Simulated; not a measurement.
**Run report: Ti5HO10, single-point calculation (part 1 of 2)**

Ti5HO10 (slab, 16 atoms in the cell), computed with DFT, PBEsol, plane waves, PAW, spin-polarised.

The structure derives from an entry of the Crystallography Open Database. Figures and captions count atoms from 1; the log counts them from 0 in places.

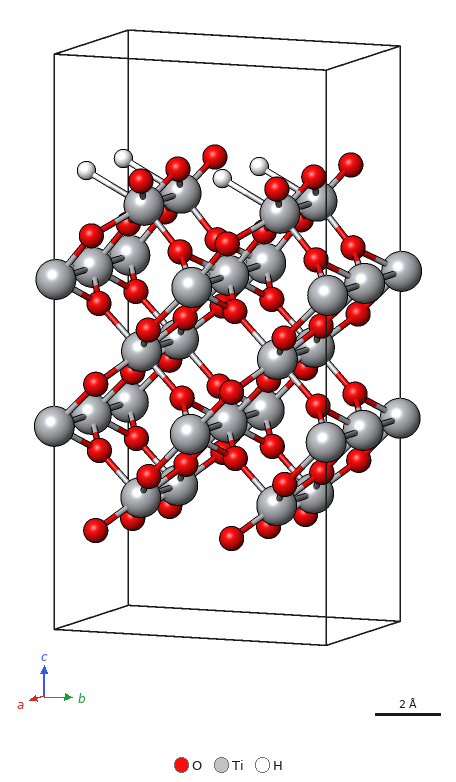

The structure as given in the input (ball-and-stick view of the 2 × 2 repeat of the cell, with the vacuum cut short, seen slightly off an axis). An atom can appear more than once, as a periodic image.

**Input file**
```yaml
crystal:
  lattice:
    - [2.9389939955, 0.0, 0.0]
    - [0.0, 4.5912476256, 0.0]
    - [0.0, 0.0, 29.9782355646]
  atoms:
    - { symbol: O, position: [0.0, 0.304438743, 0.2835390356] }
    - { symbol: Ti, position: [0.5, 0.5, 0.3134897694] }
    - { symbol: O, position: [0.0, 0.695561257, 0.3434405034] }
    - { symbol: O, position: [0.5, 0.195561257, 0.3601153841] }
    - { symbol: Ti, position: [0.0, 0.0, 0.3900661179] }
    - { symbol: O, position: [0.5, 0.804438743, 0.4200168519] }
    - { symbol: O, position: [0.0, 0.304438743, 0.4366917324] }
    - { symbol: Ti, position: [0.5, 0.505366286, 0.4665630727] }
    - { symbol: O, position: [0.0, 0.6910438103, 0.4966716314] }
    - { symbol: O, position: [0.5, 0.1918754028, 0.5140424527] }
    - { symbol: Ti, position: [0.0, 0.011220623, 0.5440150761] }
    - { symbol: O, position: [0.5, 0.7895591438, 0.5731505302] }
    - { symbol: O, position: [0.0, 0.2722105405, 0.5918522058] }
    - { symbol: Ti, position: [0.5, 0.5238784076, 0.6196248084] }
    - { symbol: O, position: [0.0, 0.6370334422, 0.6522739862] }
    - { symbol: H, position: [0.5, 1.0999968678, 0.6524580024], spin: 1.0 }
kpoints:
  mp_grid: { grid: [9, 6, 1] }
hamiltonian:
  xc: pbesol
scf:
  occupations: { method: gaussian, width: 0.05 }
  algorithm: direct_min
output:
  forces: true
  eigenvalues: true
magnetization:
  spin_polarized: true
efield:
  axis: 3
  dipole_correction: true
  ramp_width: 0.04
```

Launch command:
```bash
dft run input.yaml --threads 2 --pin off --max-ram 5120MiB --backend cpu --events-out ev --progress --plain --runs-dir out
```

**What the program printed**
```
Engine: dft, aarch64-unknown-linux-gnu
Pseudopotentials: kind: paw
Pseudopotential: O, paw, valence charge 6, recommended cutoff 420 eV (normal), O.paw
Pseudopotential: Ti, paw, valence charge 12, recommended cutoff 420 eV (normal), Ti.paw
Pseudopotential: H, paw, valence charge 1, recommended cutoff 420 eV (normal), H.paw
Functional definition: PBEsol
  exchange = pbesol_x
  correlation = pbesol_c
Crystal: 16 atoms, lattice volume = 404.516 Å³
Basis set: ecut = 420 eV, 7863 PW (Γ), exchange–correlation on 40×64×432 points (8 copies of the dense FFT grid, shifted against one another)
Bands: 77, of which v1, the nominal top of the filled ones, is band 61 counted from 1 (60 counted from 0)
Symmetry: 2 space group operations
k-points: 20 of 54 (time reversal used)
Non-local potential: O, projectors of the file, l = 0: 2, l = 1: 2, l = 2: 1
Non-local potential: Ti, projectors of the file, l = 0: 3, l = 1: 2, l = 2: 3, l = 3: 1
Non-local potential: H, projectors of the file, l = 0: 2, l = 1: 1
PAW form: soft (Blöchl's): semilocal exchange-correlation on the pseudo side does not see the compensation charge
PAW frozen core: O, regenerated for the run's functional, and the local potential with it (the file was generated under x = pbe(κ = 0.804, μ = 0.2195149727645171), c = pbe(β = 0.06672455060314922))
PAW frozen core: Ti, regenerated for the run's functional, and the local potential with it (the file was generated under x = pbe(κ = 0.804, μ = 0.2195149727645171), c = pbe(β = 0.06672455060314922))
PAW one-centre angular grid: O, 110 points (default); XC on 64 Gauss nodes
PAW one-centre angular grid: Ti, 590 points (default); XC on 64 Gauss nodes
PAW one-centre angular grid: H, 110 points (default); XC on 64 Gauss nodes
Initial density: superposition of atomic densities (neutral atoms: chi_scale 0, normalization atom)
Starting moments: Σ|m| = 1 μB on 1 of 16 sites
Initial wavefunctions: pseudopotential atomic-orbital guess
Functional: x = pbesol(κ = 0.804, μ = 0.12345679012345678), c = pbesol(β = 0.046)
iter 1 solved again at ethr=7.48e-2 eV; its pass at ethr=1.00e-1 eV (dr2=9.05e1 eV) is discarded
SCF iter   1: F=—  HF=-18032.789885 eV  |F-HF|=—  |Δ(HF+E_count)|=         —  Δρ=7.18e-2 (↑7.18e-2 ↓7.15e-2)  dr2=8.99e1  dr2_m=1.01e-2  M=1.000 μB ∫|m|=1.002 μB  β_m=0.30  ethr=7.48e-2  p=-0.000 e·Å  D=-5.51e-7 V/Å  ΔV_dip=0.00 eV  dr2_dipole=6.56e-7  V_vac-E_F(+/−)=8.14/8.14 eV  ⟨swp⟩=2.0  Hψ=14506  notcnv=0
efield: sawtooth ramp at fractional position 0.9480 (placed from the atoms, in the widest stretch of the axis that holds none; the zero of the levels goes with the place), width 0.0400; the density the first Hamiltonian is built on has a dipole p = -0.000 e·Å; the dipole correction subtracts the counter field D = -5.51e-7 V/Å, which shifts the + side's vacuum level by +0.00 eV against the − side's; the planar-averaged density in the ramp window peaks in size at 1.7e-6 e/Å³
preconditioner: auto → Resta (q_TF=auto, 2.231 Å⁻¹)  ε∞=2.7  [insulator: Δε(μ)=2.041 eV  Ē_g=12.756 eV  σ=0.050 eV  W_gap=1.00  n_scr=68 (ndim 8)  ℏωp=16.6 eV  f_vac=0.549  D(μ)=0.00/eV (n_scr^D=0)  ε∞_Penn≈2.7  vacuum switching on, ρ_ref=1.2e-2 e/Å³]
spin=Collinear: Resta preconditioning applied to the charge; magnetization (m = ρ↑ − ρ↓) channel mixes plain (no charge-response kernel on spin).
iter 2 solved again at ethr=5.49e-3 eV; its pass at ethr=7.43e-2 eV (dr2=6.64e0 eV) is discarded
SCF iter   2: F=—  HF=-18011.491043 eV  |F-HF|=—  |Δ(HF+E_count)|=    2.13e1  Δρ=1.79e-2 (↑1.79e-2 ↓1.79e-2)  dr2=5.13e0  dr2_m=1.02e-2  M=1.000 μB ∫|m|=1.007 μB  β_m=0.30  ethr=5.49e-3  p=0.007 e·Å  D=2.92e-3 V/Å  ΔV_dip=-0.09 eV  dr2_dipole=3.63e-4  V_vac-E_F(+/−)=8.10/8.19 eV  ⟨swp⟩=4.2  Hψ=15048  notcnv=0  κ⁻¹=1.0e0(r=1)
eigensolver tolerance schedule: the retry pair's looser diagonalisation over-reported the residual by 0.29 of it (diagonalisation noise at 0.32 of the residual, at the tolerance the schedule requests for it); recorded, not acted on — ethr = c·dr2/N_el stays at c = 1.0e-1
SCF iter   3: F=—  HF=-18010.696641 eV  |F-HF|=—  |Δ(HF+E_count)|=   7.94e-1  Δρ=1.29e-2 (↑1.27e-2 ↓1.29e-2)  dr2=1.51e0  dr2_m=5.20e-3  M=1.000 μB ∫|m|=1.005 μB  β_m=1.00  ethr=4.24e-3  p=0.007 e·Å  D=3.32e-3 V/Å  ΔV_dip=-0.10 eV  dr2_dipole=1.01e-3  V_vac-E_F(+/−)=7.52/7.62 eV  ⟨swp⟩=3.5  Hψ=6663  notcnv=0  κ⁻¹=2.7e-2(r=2)
SCF iter   4: F=—  HF=-18010.497957 eV  |F-HF|=—  |Δ(HF+E_count)|=   1.99e-1  Δρ=7.94e-3 (↑7.91e-3 ↓7.94e-3)  dr2=6.45e-1  dr2_m=5.31e-4  M=1.000 μB ∫|m|=1.007 μB  β_m=1.00  ethr=1.25e-3  p=0.016 e·Å  D=7.20e-3 V/Å  ΔV_dip=-0.22 eV  dr2_dipole=1.26e-4  V_vac-E_F(+/−)=7.17/7.39 eV  ⟨swp⟩=3.9  Hψ=6437  notcnv=0  κ⁻¹=3.7e-3(r=3)
SCF iter   5: F=—  HF=-18010.410789 eV  |F-HF|=—  |Δ(HF+E_count)|=   8.72e-2  Δρ=1.97e-3 (↑1.97e-3 ↓1.78e-3)  dr2=5.24e-2  dr2_m=7.71e-4  M=1.000 μB ∫|m|=1.009 μB  β_m=1.00  ethr=5.33e-4  p=0.013 e·Å  D=5.71e-3 V/Å  ΔV_dip=-0.17 eV  dr2_dipole=3.91e-4  V_vac-E_F(+/−)=6.65/6.82 eV  ⟨swp⟩=4.8  Hψ=7153  notcnv=0  defer=4  κ⁻¹=1.9e-4(r=4)
SCF iter   6: F=—  HF=-18010.425630 eV  |F-HF|=—  |Δ(HF+E_count)|=   1.48e-2  Δρ=1.34e-3 (↑1.34e-3 ↓1.29e-3)  dr2=2.77e-2  dr2_m=2.53e-4  M=1.000 μB ∫|m|=1.010 μB  β_m=1.00  ethr=4.33e-5  p=0.006 e·Å  D=2.59e-3 V/Å  ΔV_dip=-0.08 eV  dr2_dipole=3.71e-5  V_vac-E_F(+/−)=6.61/6.69 eV  ⟨swp⟩=4.8  Hψ=8841  notcnv=0  κ⁻¹=7.2e-5(r=5)
SCF iter   7: F=—  HF=-18010.425268 eV  |F-HF|=—  |Δ(HF+E_count)|=   3.62e-4  Δρ=5.98e-4 (↑5.98e-4 ↓5.05e-4)  dr2=3.62e-3  dr2_m=1.02e-4  M=1.000 μB ∫|m|=1.010 μB  β_m=1.00  ethr=2.29e-5  p=0.003 e·Å  D=1.33e-3 V/Å  ΔV_dip=-0.04 eV  dr2_dipole=4.43e-7  V_vac-E_F(+/−)=6.60/6.64 eV  ⟨swp⟩=3.7  Hψ=6613  notcnv=0  κ⁻¹=3.7e-5(r=6)
SCF iter   8: F=—  HF=-18010.427865 eV  |F-HF|=—  |Δ(HF+E_count)|=   2.60e-3  Δρ=2.72e-4 (↑2.72e-4 ↓2.67e-4)  dr2=7.99e-4  dr2_m=6.77e-6  M=1.000 μB ∫|m|=1.010 μB  β_m=1.00  ethr=2.99e-6  p=0.002 e·Å  D=7.77e-4 V/Å  ΔV_dip=-0.02 eV  dr2_dipole=2.15e-6  V_vac-E_F(+/−)=6.57/6.59 eV  ⟨swp⟩=3.9  Hψ=7114  notcnv=0  κ⁻¹=3.9e-6(r=7)
SCF iter   9: F=—  HF=-18010.428200 eV  |F-HF|=—  |Δ(HF+E_count)|=   3.35e-4  Δρ=1.61e-4 (↑1.58e-4 ↓1.61e-4)  dr2=3.47e-4  dr2_m=1.35e-6  M=1.000 μB ∫|m|=1.011 μB  β_m=1.20  ethr=6.60e-7  p=0.002 e·Å  D=1.06e-3 V/Å  ΔV_dip=-0.03 eV  dr2_dipole=7.43e-7  V_vac-E_F(+/−)=6.54/6.58 eV  ⟨swp⟩=3.5  Hψ=6689  notcnv=0
Mixer restart at iter 9: flushing history
spin-set hold released at iteration 9 (site moments contracting): the magnetisation degrees of freedom join the quasi-Newton model from the next iteration; the mixer history was flushed
SCF iter  10: F=—  HF=-18010.428277 eV  |F-HF|=—  |Δ(HF+E_count)|=   7.69e-5  Δρ=1.07e-4 (↑1.07e-4 ↓1.04e-4)  dr2=1.03e-4  dr2_m=2.52e-7  M=1.000 μB ∫|m|=1.011 μB  ethr=2.87e-7  p=0.003 e·Å  D=1.17e-3 V/Å  ΔV_dip=-0.04 eV  dr2_dipole=3.02e-8  V_vac-E_F(+/−)=6.54/6.57 eV  ⟨swp⟩=2.9  Hψ=5591  notcnv=0
Mixer restart at iter 10: flushing history
SCF iter  11: F=—  HF=-18010.428463 eV  |F-HF|=—  |Δ(HF+E_count)|=   1.87e-4  Δρ=3.42e-5 (↑3.42e-5 ↓3.26e-5)  dr2=1.26e-5  dr2_m=8.78e-7  M=1.000 μB ∫|m|=1.011 μB  ethr=8.53e-8  p=0.003 e·Å  D=1.12e-3 V/Å  ΔV_dip=-0.03 eV  dr2_dipole=9.34e-8  V_vac-E_F(+/−)=6.52/6.56 eV  ⟨swp⟩=4.0  Hψ=7048  notcnv=0
SCF iter  12: F=—  HF=-18010.428462 eV  |F-HF|=—  |Δ(HF+E_count)|=   1.39e-6  Δρ=1.14e-5 (↑1.10e-5 ↓1.14e-5)  dr2=1.63e-6  dr2_m=7.12e-8  M=1.000 μB ∫|m|=1.011 μB  ethr=1.04e-8  p=0.003 e·Å  D=1.14e-3 V/Å  ΔV_dip=-0.03 eV  dr2_dipole=3.04e-8  V_vac-E_F(+/−)=6.53/6.56 eV  ⟨swp⟩=3.9  Hψ=6596  notcnv=0
SCF iter  13: F=—  HF=-18010.428462 eV  |F-HF|=—  |Δ(HF+E_count)|=   1.94e-7  Δρ=3.19e-6 (↑2.51e-6 ↓3.19e-6)  dr2=2.71e-7  dr2_m=7.82e-9  M=1.000 μB ∫|m|=1.011 μB  ethr=1.35e-9  p=0.003 e·Å  D=1.19e-3 V/Å  ΔV_dip=-0.04 eV  dr2_dipole=6.74e-8  V_vac-E_F(+/−)=6.53/6.56 eV  ⟨swp⟩=3.0  Hψ=5737  notcnv=0
SCF iter  14: F=-18010.428462 eV  HF=-18010.428462 eV  |F-HF|=9.65e-9  |Δ(HF+E_count)|=   4.46e-8  Δρ=9.76e-7 (↑9.76e-7 ↓8.20e-7)  dr2=1.03e-8  dr2_m=7.08e-10  M=1.000 μB ∫|m|=1.011 μB  ethr=2.24e-10  p=0.003 e·Å  D=1.15e-3 V/Å  ΔV_dip=-0.03 eV  dr2_dipole=5.55e-10  V_vac-E_F(+/−)=6.53/6.56 eV  ⟨swp⟩=3.0  Hψ=5599  notcnv=0
SCF iter  15: F=-18010.428462 eV  HF=-18010.428462 eV  |F-HF|=1.29e-8  |Δ(HF+E_count)|=   3.10e-9  Δρ=1.22e-6 (↑1.22e-6 ↓1.04e-6)  dr2=1.41e-8  dr2_m=1.80e-9  M=1.000 μB ∫|m|=1.011 μB  ethr=8.54e-12  p=0.003 e·Å  D=1.15e-3 V/Å  ΔV_dip=-0.03 eV  dr2_dipole=9.00e-10  V_vac-E_F(+/−)=6.53/6.56 eV  ⟨swp⟩=5.0  Hψ=9848  notcnv=0
SCF 1 converged in 15 iterations: F = -18010.428462 eV  dr2 = 1.41e-8
  Residual-converged pass: ⟨swp⟩=1.1  Hψ=3082  notcnv=0  max |occ|·‖R‖ = 6.5e-6 eV (tolerance 6.7e-6 eV)  dr2=1.41e-8  dr2_m=1.80e-9  dr2_onsite=1.19e-9  max |Δocc| = 2.1e-124
  greatest PAW one-centre occupation: 0.999 electrons in one spin orbital (limit 2), on the Ti atom at site 4 (counted from 0), in its partial waves of l = 0
```

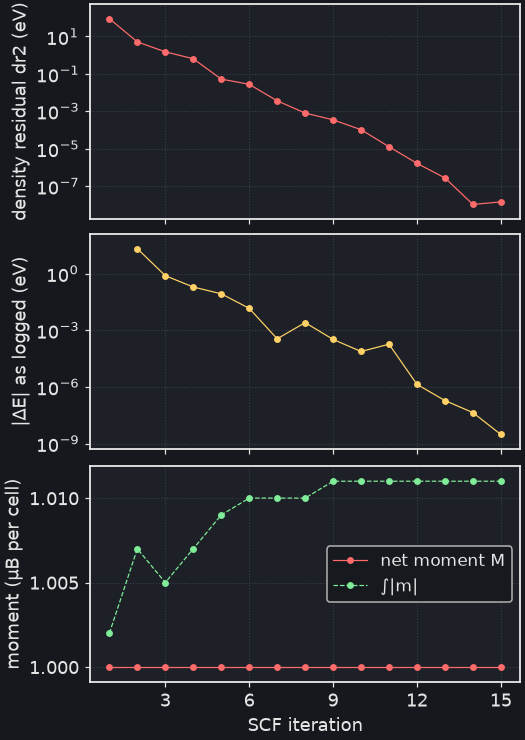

Convergence of the self-consistent field: density residual dr2, size of the energy change and magnetic moment against the SCF iteration. The residual falls almost steadily, with no more than small rises. The net moment stays at 1.0 μB per cell.

Timing: the run behind this (16 atoms in its input) needed 6.4 min on 2 threads of Arm Neoverse V1, with a peak memory of 2.5 GiB. The host was shared, and the program was a development build.
